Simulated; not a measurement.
# La_Ga in GaP: formation energy and charge states

La on a Ga site (La_Ga) in GaP (F4̄3m), in a supercell of 54 atoms. The total energies were computed with r²SCAN. Formation energies are given with chemical potentials of the pure elements. For Ga that is the Ga-rich limit. Other conditions shift all charge states alike, by an amount that depends on the compounds of La too. Each straight piece belongs to one charge state, whose charge is the slope; dots mark the transition levels.

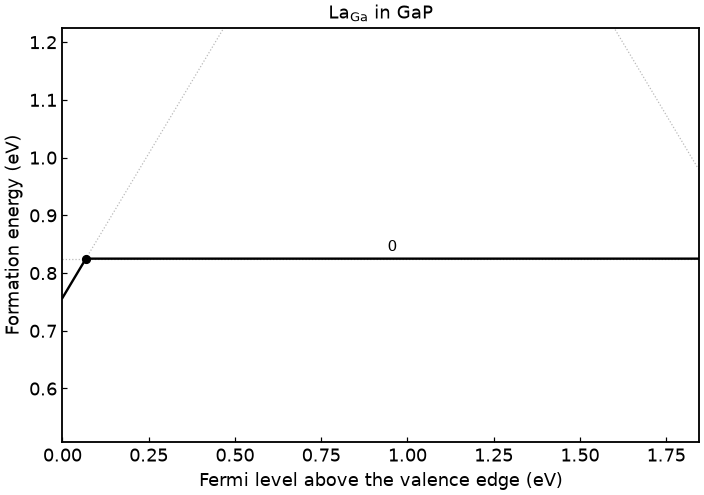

From the valence edge to the conduction edge the lowest charge state goes +1 → 0. The transition level is ε(+1/0) = 0.07 eV, counted from the valence edge. ε(+1/0) lies so close to a band edge that a cell of 54 atoms can't tell it from a shallow level. ε(0/−1) lies less than 0.2 eV outside the gap, too little to rule it out inside.

Charge states from +1 to −1 were run. Charged states carry corrections for the periodic images and the potential's zero, of up to 0.35 eV. The gap is 1.85 eV in r²SCAN, as a rule still less than the measured one. La is taken from the pure element. If one of its compounds is more stable under these conditions, the defect costs more, by the same amount in every charge state.

Measured cost of this study's runs, whether or not they are used above, all on 4 threads of Arm Neoverse V1, shared host:

| run | level | formula | atoms | charge | k-mesh | cutoff | runs | wall time |
| --- | --- | --- | --- | --- | --- | --- | --- | --- |
| relaxation of atoms | r2SCAN, spin-polarised | LaGa26P27 | 54 | -1 | 2×2×2 | 500 eV | 1 | 40 min |
| relaxation of atoms | r2SCAN | LaGa26P27 | 54 | 0 | 2×2×2 | 500 eV | 1 | 11 min |
| relaxation of atoms | r2SCAN, spin-polarised | LaGa26P27 | 54 | +1 | 2×2×2 | 500 eV | 1 | 57 min |
| relaxation of atoms | r2SCAN | GaP | 2 | 0 | 6×6×6 | 500 eV | 1 | 2.6 s |
| SCF and fields at the nuclei, from a saved state | r2SCAN, spin-polarised | LaGa26P27 | 54 | -1 | 2×2×2 | 500 eV | 1 | 4.2 min |
| SCF, from a saved state | r2SCAN | LaGa26P27 | 54 | 0 | 2×2×2 | 500 eV | 3 | 98 s to 2.7 min each |
| SCF and fields at the nuclei, from a saved state | r2SCAN, spin-polarised | LaGa26P27 | 54 | +1 | 2×2×2 | 500 eV | 1 | 3.1 min |
| SCF and bands | r2SCAN | GaP | 2 | 0 | 6×6×6 | 500 eV | 1 | 3.8 s |
| place-levels (post-processing) | r2SCAN | LaGa26P27 | 54 | 0 | – | – | 1 | 0.37 s |

Each time is that of one step. Some steps read the files of earlier runs, which need not all be listed here.
